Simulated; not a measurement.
# Exchange in RbMnF₃, computed in two ways

RbMnF₃, cubic, space group Pm3̄m (No. 221), a = 4.232 Å. Both sets of couplings belong to the same antiferromagnetic state, computed with PBEsol+U (a plane-wave cutoff of 420 eV and 4 × 8 × 8 k-points for the magnetic cell of 10 atoms), with U = 4 eV on Mn d. One comes from small turns of the moments, whose directions were held while everything else could respond; the other from the magnetic force theorem: the moments turn rigidly by small angles and nothing else responds. Energies follow E = −Σ J(ij) e(i)·e(j) with each pair counted twice, so J > 0 favours parallel moments.

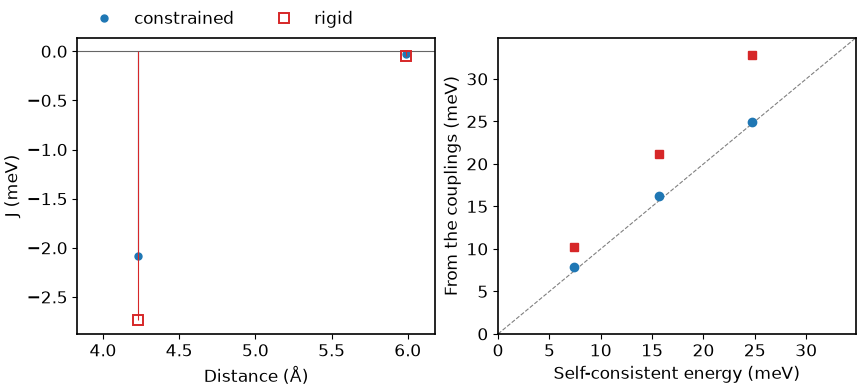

At 4.23 Å, where coupling is strongest, J is −2.08 meV with constrained and −2.74 meV with rigid moments. The second plot sets the energies of three other collinear orders, as the couplings predict them, against self-consistent runs (all per magnetic atom and from this state). The constrained set is off by 0.50 meV at most, the rigid one by 8.14 meV, and the constrained set is closer for every order. Rigid moments are the cheaper approximation; they can miss the size of a coupling and at times its sign. The measured Néel temperature is about 83.5 K (arXiv:2110.13026). The cell is a computed one from the Materials Project, not a measured one.

Wall times of the underlying runs (PBEsol+U, spin-polarised, RbMnF3, cutoff 420 eV), all on 8 threads of Arm Neoverse V2, shared host:

| run | atoms | k-mesh | runs | wall time |
| --- | --- | --- | --- | --- |
| SCF | 5 | 8×8×8 | 1 | 1.7 s |
| SCF | 10 | 8×8×4 | 1 | 4.3 s |
| SCF | 10 | 8×4×8 | 1 | 6.9 s |
| SCF, exchange couplings and bands, from a saved state | 10 | 4×8×8 | 2 | 22 s to 3.8 min each |

Each time is that of one step. Some steps read the files of earlier runs, which need not all be listed here.
